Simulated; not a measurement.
# Relaxation around an Al vacancy in Al₂O₃

An Al vacancy in Al₂O₃, a crystal with space group R3̄c: charge state −1, in a supercell of 79 atoms. The atoms were relaxed with PBEsol.

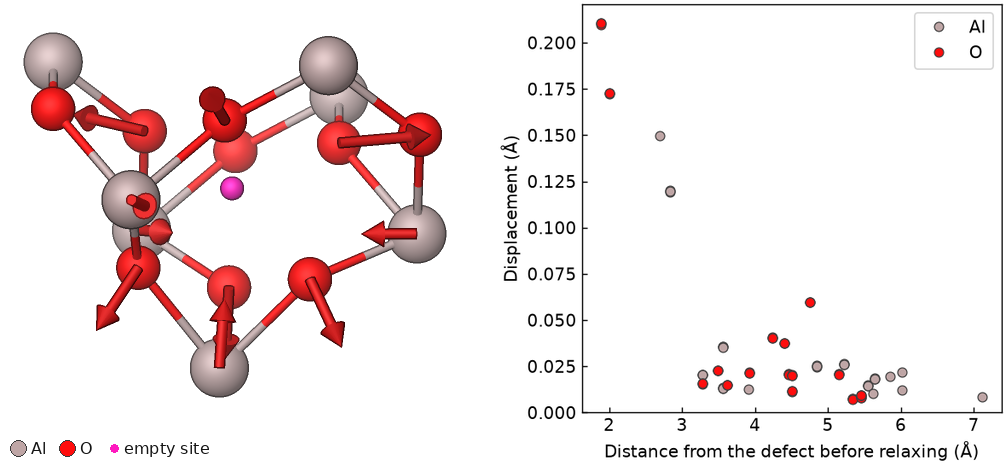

Left: the surroundings of the defect before relaxing, with arrows 7 times as long as the displacements. Right: how far each atom moves.

The nearest neighbours of the empty site are six O. Their distance from it grows from 1.95 to 2.13 Å on average. The largest displacement is 0.21 Å; beyond 4.8 Å, half the shortest distance between a defect and its periodic image, no atom moves by more than 0.03 Å.

Measured cost: 98 s on 4 threads of Arm Neoverse V1, shared host (relaxation of atoms, PBEsol, Al31O48, 79 atoms, charge -1, k-mesh 1×1×1, cutoff 420 eV).
